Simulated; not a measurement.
Hf2S: geometry relaxation (part 1 of 2)

Hf2S (P6₃/mmc, 6 atoms in the cell), computed with DFT r2SCAN, scalar-relativistic, plane waves, PAW, no spin polarisation.

The structure derives from a Materials Project entry. It belongs to a series of runs on one base structure; here: the database's cell, atoms relaxed. Figures and captions count atoms from 1; the log counts them from 0 in places.

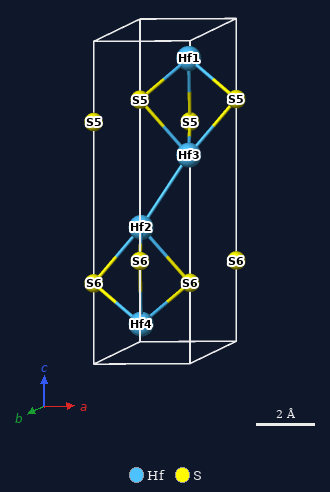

*The input geometry (ball-and-stick view of the cell of the calculation, seen at an oblique angle; atoms are numbered from 1 in the order of the input).*

Near neighbours in the crystal (not all of them lie inside the picture): Hf has 3 Hf at 3.05 Å and 3 S at 2.62 Å; S has 6 Hf at 2.62 Å.

Input:
```yaml
crystal:
  lattice:
    - [3.3742737662, 0.0, 0.0]
    - [-1.6871368831, 2.9222068008, 0.0]
    - [0.0, 0.0, 11.71740703]
  atoms:
    - { symbol: Hf, position: [0.66666667, 0.33333333, 0.89981164] }
    - { symbol: Hf, position: [0.33333333, 0.66666667, 0.39981164] }
    - { symbol: Hf, position: [0.66666667, 0.33333333, 0.60018836] }
    - { symbol: Hf, position: [0.33333333, 0.66666667, 0.10018836] }
    - { symbol: S, position: [0.0, 0.0, 0.75] }
    - { symbol: S, position: [0.0, 0.0, 0.25] }
basis:
  ecutwfc: 500
kpoints:
  mp_grid: { grid: [12, 12, 4] }
hamiltonian:
  xc: r2scan
scf:
  occupations: { method: gaussian, width: 0.1 }
output:
  forces: true
  stress: true
  eigenvalues: true
relax:
  adjacent_minimum: "off"
  f_tol: 0.01
  max_steps: 40
```

Machine: 1 thread of Arm Neoverse V1, 112 GiB of memory available, shared host.

Launched with:
```bash
dft run input.yaml --threads 1 --pin off --max-ram 2560MiB --backend cpu --events-out ev --progress --plain --runs-dir out
```

What the program printed:
```
Warning: output.stress: scf.convergence.dr2_threshold = 1e-7 eV (the SCF's general default) is looser than the 6e-10 eV advised for a printed stress (1e-10 eV for each atom of the cell: 6). What an SCF threshold leaves in a stress goes as its square root, and in the free energy as the threshold itself, and one threshold admits the most on a small cell: of the crystals measured, under no hybrid functional and no lock of the moments, on runs that ended without the residual-converged pass, on stresses that held no estimate of that error, the worst erred by over 100 MPa in a component at 1e-7 eV an atom and by under 5 at 1e-10. Every solve of this run answers to scf.convergence.dr2_threshold, and the tensor of one is reported: a single SCF on the reported geometry and on this run's grids (its basis.xc_grid and basis.ecutrho_ratio typed), with scf.convergence.dr2_threshold at 6e-10 eV or tighter, prints it and tightens no other solve. Else set scf.convergence.dr2_threshold to 6e-10 eV or tighter. The threshold is an SCF's pass mark: one that does not reach it within its budget of iterations ends unconverged, or closes short of it on a stop that the run arms, and scf.convergence.dr2_threshold's page says what that costs each kind of run
Engine: dft, aarch64-unknown-linux-gnu
Pseudopotentials: kind: paw
Pseudopotential: Hf, paw, valence charge 26, recommended cutoff 500 eV (meta_gga), Hf.paw
Pseudopotential: S, paw, valence charge 6, recommended cutoff 500 eV (meta_gga), S.paw
Functional definition: r2SCAN
  parameter k0 = 0.174
  parameter k1 = 0.065
  parameter a1 = 4.9479
  exchange = r2scan_x(k0 = k0, k1 = k1, a1 = a1)
  correlation = r2scan_c
Crystal: 6 atoms, lattice volume = 115.537 Å³
Basis set: ecut = 500 eV, 2923 PW (Γ), exchange–correlation on 100×100×360 points (64 copies of the dense FFT grid, shifted against one another)
Bands: 70, of which v1, the nominal top of the filled ones, is band 58 counted from 1 (57 counted from 0)
Symmetry: 24 space group operations
Space group: P63/mmc (ITA 194), of the structure as read, at distance tolerance 4.9e-5 Å
k-points: 57 of 576
Non-local potential: Hf, projectors of the file, l = 0: 3, l = 1: 2, l = 2: 2, l = 3: 3
Non-local potential: S, projectors of the file, l = 0: 2, l = 1: 2, l = 2: 2
PAW form: soft (Blöchl's): semilocal exchange-correlation on the pseudo side does not see the compensation charge
PAW frozen core: Hf, regenerated for the run's functional (the file was generated under x = pbe(κ = 0.804, μ = 0.2195149727645171), c = pbe(β = 0.06672455060314922))
PAW frozen core: S, regenerated for the run's functional (the file was generated under x = pbe(κ = 0.804, μ = 0.2195149727645171), c = pbe(β = 0.06672455060314922))
PAW one-centre angular grid: Hf, 974 points (default); XC on 160 Gauss nodes
PAW one-centre angular grid: S, 302 points (default); XC on 160 Gauss nodes
Initial density: superposition of atomic densities (neutral atoms: chi_scale 0, normalization atom), corrected by the library's trained network
Initial wavefunctions: pseudopotential atomic-orbital guess
Functional: x = r2scan, c = r2scan; τ floored in thin density (d = 2e-4 eV/Å³)
SCF iter   1: F=—  HF=-64750.810096 eV  |F-HF|=—  |Δ(HF+E_count)|=         —  Δρ=9.13e-3  dr2=1.14e-1  dr2_τ=1.14e-1  ethr=1.77e-3  ⟨swp⟩=5.1  Hψ=12961  notcnv=0  defer=12
preconditioner: auto → Kerker (q_TF=auto, 2.730 Å⁻¹)  [metal: Δε(μ)=0.008 eV  Ē_g=17.995 eV  σ=0.100 eV  W_gap=0.05  n_scr=52 (ndim 8)  ℏωp=35.9 eV  f_vac=0.000  D(μ)=2.72/eV (n_scr^D=6)]
SCF iter   2: F=—  HF=-64750.899989 eV  |F-HF|=—  |Δ(HF+E_count)|=   8.99e-2  Δρ=5.39e-3  dr2=5.03e-2  dr2_τ=4.28e-3  ethr=9.80e-5  ⟨swp⟩=2.0  Hψ=8307  notcnv=0  defer=300
SCF iter   3: F=—  HF=-64750.898527 eV  |F-HF|=—  |Δ(HF+E_count)|=   1.46e-3  Δρ=4.09e-3  dr2=3.42e-2  dr2_τ=7.08e-4  ethr=4.33e-5  ⟨swp⟩=2.0  Hψ=5286  notcnv=0  defer=300
SCF iter   4: F=—  HF=-64750.899364 eV  |F-HF|=—  |Δ(HF+E_count)|=   8.37e-4  Δρ=9.65e-4  dr2=4.70e-3  dr2_τ=9.06e-5  ethr=2.94e-5  ⟨swp⟩=2.0  Hψ=6084  notcnv=0  defer=300
SCF iter   5: F=—  HF=-64750.898965 eV  |F-HF|=—  |Δ(HF+E_count)|=   3.99e-4  Δρ=3.62e-4  dr2=6.74e-4  dr2_τ=7.38e-6  ethr=4.05e-6  ⟨swp⟩=2.0  Hψ=4351  notcnv=0  defer=300
SCF iter   6: F=—  HF=-64750.898907 eV  |F-HF|=—  |Δ(HF+E_count)|=   5.77e-5  Δρ=9.85e-5  dr2=1.88e-5  dr2_τ=3.57e-7  ethr=5.81e-7  ⟨swp⟩=2.0  Hψ=6085  notcnv=0  defer=300
SCF iter   7: F=-64750.898913 eV  HF=-64750.898912 eV  |F-HF|=4.58e-7  |Δ(HF+E_count)|=   5.08e-6  Δρ=2.93e-5  dr2=1.21e-6  dr2_τ=3.15e-8  ethr=2.16e-9  ⟨swp⟩=8.2  Hψ=20958  notcnv=0
SCF 1 converged in 7 iterations: F = -64750.898913 eV  dr2 = 1.21e-6
  greatest PAW one-centre occupation: 0.998 electrons in one spin orbital (limit 2), on the Hf atom at site 3 (counted from 0), in its partial waves of l = 3
relax step   1: F+E_penalty+E_count = -64750.89891276 eV  Δ(F+E_penalty+E_count) = +0.000e0 eV  max|allowed force component| = 1.547e-2 eV/Å  Δτ_max = 0.0000 Å  (7 SCF iters, dr2 threshold 2.50e-6 eV, accepted)
Initial density: handed on by an earlier stage of this run
Initial wavefunctions: those handed on with the density
iter 1 solved again at ethr=3.97e-7 eV; its pass at ethr=3.10e-3 eV (dr2=4.60e-4 eV) is discarded
SCF iter   1: F=—  HF=-64750.897801 eV  |F-HF|=—  |Δ(HF+E_count)|=         —  Δρ=3.62e-4  dr2=4.22e-4  dr2_τ=2.20e-3  ethr=3.97e-7  ⟨swp⟩=1.8  Hψ=9820  notcnv=0  defer=6
preconditioner: auto → Kerker (q_TF=auto, 2.730 Å⁻¹)  [metal: Δε(μ)=0.010 eV  Ē_g=17.782 eV  σ=0.100 eV  W_gap=0.05  n_scr=52 (ndim 8)  ℏωp=35.9 eV  f_vac=0.000  D(μ)=2.67/eV (n_scr^D=6)]
SCF iter   2: F=—  HF=-64750.898913 eV  |F-HF|=—  |Δ(HF+E_count)|=   1.11e-3  Δρ=2.06e-4  dr2=1.60e-4  dr2_τ=9.35e-7  ethr=3.64e-7  ⟨swp⟩=2.0  Hψ=6993  notcnv=0  defer=6
SCF iter   3: F=—  HF=-64750.898890 eV  |F-HF|=—  |Δ(HF+E_count)|=   2.31e-5  Δρ=7.72e-5  dr2=2.51e-5  dr2_τ=6.27e-7  ethr=1.38e-7  ⟨swp⟩=2.0  Hψ=4329  notcnv=0  defer=6
SCF iter   4: F=—  HF=-64750.898890 eV  |F-HF|=—  |Δ(HF+E_count)|=   2.61e-7  Δρ=4.96e-5  dr2=4.93e-6  dr2_τ=1.71e-7  ethr=2.17e-8  ⟨swp⟩=2.3  Hψ=5094  notcnv=0  defer=6
SCF iter   5: F=—  HF=-64750.898890 eV  |F-HF|=—  |Δ(HF+E_count)|=   2.51e-8  Δρ=2.46e-5  dr2=1.13e-6  dr2_τ=7.86e-8  ethr=4.25e-9  ⟨swp⟩=2.0  Hψ=5966  notcnv=0  defer=6
SCF iter   6: F=-64750.898890 eV  HF=-64750.898890 eV  |F-HF|=3.71e-8  |Δ(HF+E_count)|=   5.44e-7  Δρ=8.21e-6  dr2=7.72e-8  dr2_τ=3.14e-9  ethr=8.62e-11  ⟨swp⟩=6.6  Hψ=19270  notcnv=0
SCF 2 converged in 6 iterations: F = -64750.898890 eV  dr2 = 7.72e-8
relax step   2: F+E_penalty+E_count = -64750.89888985 eV  Δ(F+E_penalty+E_count) = +2.290e-5 eV  max|allowed force component| = 1.960e-2 eV/Å  Δτ_max = 0.0025 Å  (6 SCF iters, rejected (line search))
SCF iter   1: F=—  HF=-64750.897822 eV  |F-HF|=—  |Δ(HF+E_count)|=         —  Δρ=3.54e-4  dr2=4.03e-4  dr2_τ=2.20e-3  ethr=3.64e-6  ⟨swp⟩=2.0  Hψ=5723  notcnv=0  defer=6
preconditioner: auto → Kerker (q_TF=auto, 2.730 Å⁻¹)  [metal: Δε(μ)=0.008 eV  Ē_g=17.778 eV  σ=0.100 eV  W_gap=0.04  n_scr=52 (ndim 8)  ℏωp=35.9 eV  f_vac=0.000  D(μ)=2.67/eV (n_scr^D=6)]
SCF iter   2: F=—  HF=-64750.898939 eV  |F-HF|=—  |Δ(HF+E_count)|=   1.12e-3  Δρ=1.98e-4  dr2=1.50e-4  dr2_τ=9.62e-7  ethr=3.47e-7  ⟨swp⟩=2.0  Hψ=7919  notcnv=0  defer=6
SCF iter   3: F=—  HF=-64750.898916 eV  |F-HF|=—  |Δ(HF+E_count)|=   2.32e-5  Δρ=7.46e-5  dr2=2.53e-5  dr2_τ=5.93e-7  ethr=1.30e-7  ⟨swp⟩=2.0  Hψ=4306  notcnv=0  defer=6
SCF iter   4: F=—  HF=-64750.898914 eV  |F-HF|=—  |Δ(HF+E_count)|=   1.95e-6  Δρ=4.95e-5  dr2=5.13e-6  dr2_τ=1.79e-7  ethr=2.18e-8  ⟨swp⟩=2.6  Hψ=6441  notcnv=0  defer=6
SCF iter   5: F=—  HF=-64750.898913 eV  |F-HF|=—  |Δ(HF+E_count)|=   5.27e-7  Δρ=2.92e-5  dr2=1.39e-6  dr2_τ=7.89e-8  ethr=4.42e-9  ⟨swp⟩=2.0  Hψ=5969  notcnv=0  defer=6
SCF iter   6: F=-64750.898913 eV  HF=-64750.898913 eV  |F-HF|=3.30e-8  |Δ(HF+E_count)|=   1.45e-7  Δρ=7.24e-6  dr2=5.48e-8  dr2_τ=2.29e-9  ethr=8.62e-11  ⟨swp⟩=6.6  Hψ=18699  notcnv=0
SCF 3 converged in 6 iterations: F = -64750.898913 eV  dr2 = 5.48e-8
relax step   3: F+E_penalty+E_count = -64750.89891308 eV  Δ(F+E_penalty+E_count) = -3.195e-7 eV  max|allowed force component| = 1.512e-2 eV/Å  Δτ_max = 0.0000 Å  (6 SCF iters, accepted)
SCF iter   1: F=—  HF=-64750.897855 eV  |F-HF|=—  |Δ(HF+E_count)|=         —  Δρ=3.47e-4  dr2=3.90e-4  dr2_τ=2.11e-3  ethr=3.32e-6  ⟨swp⟩=2.0  Hψ=5764  notcnv=0  defer=4
preconditioner: auto → Kerker (q_TF=auto, 2.730 Å⁻¹)  [metal: Δε(μ)=0.010 eV  Ē_g=17.782 eV  σ=0.100 eV  W_gap=0.05  n_scr=52 (ndim 8)  ℏωp=35.9 eV  f_vac=0.000  D(μ)=2.68/eV (n_scr^D=6)]
SCF iter   2: F=—  HF=-64750.898921 eV  |F-HF|=—  |Δ(HF+E_count)|=   1.07e-3  Δρ=1.94e-4  dr2=1.44e-4  dr2_τ=9.28e-7  ethr=3.36e-7  ⟨swp⟩=2.0  Hψ=7919  notcnv=0  defer=4
SCF iter   3: F=—  HF=-64750.898903 eV  |F-HF|=—  |Δ(HF+E_count)|=   1.74e-5  Δρ=7.30e-5  dr2=2.47e-5  dr2_τ=5.45e-7  ethr=1.24e-7  ⟨swp⟩=2.0  Hψ=4301  notcnv=0  defer=4
SCF iter   4: F=—  HF=-64750.898895 eV  |F-HF|=—  |Δ(HF+E_count)|=   8.21e-6  Δρ=4.82e-5  dr2=4.82e-6  dr2_τ=1.69e-7  ethr=2.13e-8  ⟨swp⟩=3.0  Hψ=6803  notcnv=0  defer=4
SCF iter   5: F=—  HF=-64750.898894 eV  |F-HF|=—  |Δ(HF+E_count)|=   4.38e-7  Δρ=2.74e-5  dr2=1.27e-6  dr2_τ=7.35e-8  ethr=4.15e-9  ⟨swp⟩=2.0  Hψ=5965  notcnv=0  defer=4
SCF iter   6: F=-64750.898894 eV  HF=-64750.898894 eV  |F-HF|=3.19e-8  |Δ(HF+E_count)|=   1.87e-7  Δρ=7.13e-6  dr2=5.36e-8  dr2_τ=2.24e-9  ethr=8.62e-11  ⟨swp⟩=6.6  Hψ=18680  notcnv=0
SCF 4 converged in 6 iterations: F = -64750.898894 eV  dr2 = 5.36e-8
  greatest PAW one-centre occupation: 0.998 electrons in one spin orbital (limit 2), on the Hf atom at site 2 (counted from 0), in its partial waves of l = 3
relax step   4: F+E_penalty+E_count = -64750.89889431 eV  Δ(F+E_penalty+E_count) = +1.877e-5 eV  max|allowed force component| = 1.887e-2 eV/Å  Δτ_max = 0.0025 Å  (6 SCF iters, rejected (line search))
SCF iter   1: F=—  HF=-64750.898627 eV  |F-HF|=—  |Δ(HF+E_count)|=         —  Δρ=1.93e-4  dr2=1.19e-4  dr2_τ=6.47e-4  ethr=1.03e-6  ⟨swp⟩=2.0  Hψ=5725  notcnv=0
preconditioner: auto → Kerker (q_TF=auto, 2.730 Å⁻¹)  [metal: Δε(μ)=0.007 eV  Ē_g=17.780 eV  σ=0.100 eV  W_gap=0.04  n_scr=52 (ndim 8)  ℏωp=35.9 eV  f_vac=0.000  D(μ)=2.67/eV (n_scr^D=6)]
SCF iter   2: F=—  HF=-64750.898956 eV  |F-HF|=—  |Δ(HF+E_count)|=   3.30e-4  Δρ=1.08e-4  dr2=4.42e-5  dr2_τ=2.87e-7  ethr=1.02e-7  ⟨swp⟩=2.0  Hψ=7919  notcnv=0
SCF iter   3: F=—  HF=-64750.898948 eV  |F-HF|=—  |Δ(HF+E_count)|=   8.09e-6  Δρ=4.05e-5  dr2=7.42e-6  dr2_τ=1.74e-7  ethr=3.81e-8  ⟨swp⟩=2.0  Hψ=4306  notcnv=0
SCF iter   4: F=—  HF=-64750.898947 eV  |F-HF|=—  |Δ(HF+E_count)|=   1.27e-6  Δρ=2.68e-5  dr2=1.51e-6  dr2_τ=5.22e-8  ethr=6.40e-9  ⟨swp⟩=2.2  Hψ=6082  notcnv=0
SCF iter   5: F=—  HF=-64750.898947 eV  |F-HF|=—  |Δ(HF+E_count)|=   1.64e-7  Δρ=1.61e-5  dr2=4.20e-7  dr2_τ=2.30e-8  ethr=1.30e-9  ⟨swp⟩=2.0  Hψ=5967  notcnv=0
SCF iter   6: F=-64750.898947 eV  HF=-64750.898947 eV  |F-HF|=9.55e-9  |Δ(HF+E_count)|=   3.51e-8  Δρ=3.91e-6  dr2=1.61e-8  dr2_τ=6.59e-10  ethr=8.62e-11  ⟨swp⟩=6.2  Hψ=17579  notcnv=0
SCF 5 converged in 6 iterations: F = -64750.898947 eV  dr2 = 1.61e-8
relax step   5: F+E_penalty+E_count = -64750.89894691 eV  Δ(F+E_penalty+E_count) = -3.383e-5 eV  max|allowed force component| = 1.088e-4 eV/Å  Δτ_max = 0.0011 Å  (6 SCF iters, accepted)
iter 1 solved again at ethr=1.39e-11 eV; its pass at ethr=3.10e-3 eV (dr2=1.61e-8 eV) is discarded
SCF iter   1: F=—  HF=-64750.898947 eV  |F-HF|=—  |Δ(HF+E_count)|=         —  Δρ=3.91e-6  dr2=1.61e-8  dr2_τ=6.59e-10  ethr=1.39e-11  ⟨swp⟩=1.0  Hψ=11227  notcnv=0
SCF iter   2: F=-64750.898947 eV  HF=-64750.898947 eV  |F-HF|=4.12e-9  |Δ(HF+E_count)|=   6.74e-9  Δρ=2.76e-6  dr2=9.36e-9  dr2_τ=2.55e-10  ethr=1.39e-11  ⟨swp⟩=3.0  Hψ=10826  notcnv=0
SCF 6 converged in 2 iterations: F = -64750.898947 eV  dr2 = 9.36e-9
```

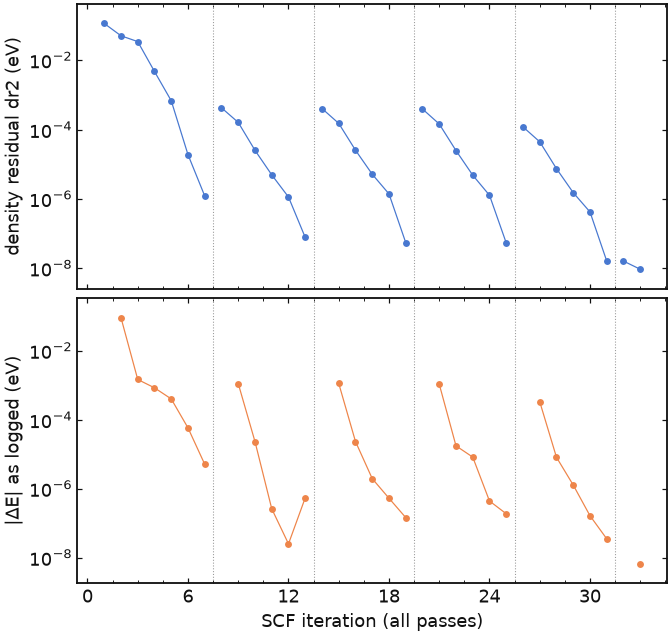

*Convergence of the self-consistent field: density residual dr2 and size of the energy change against the SCF iteration. Dotted lines part the SCF passes that the log prints in full.*

The r2SCAN relaxation behind this (6 atoms in its input) took 5.8 min on one thread of Arm Neoverse V1. The machine was shared with other jobs. The program was a development build.
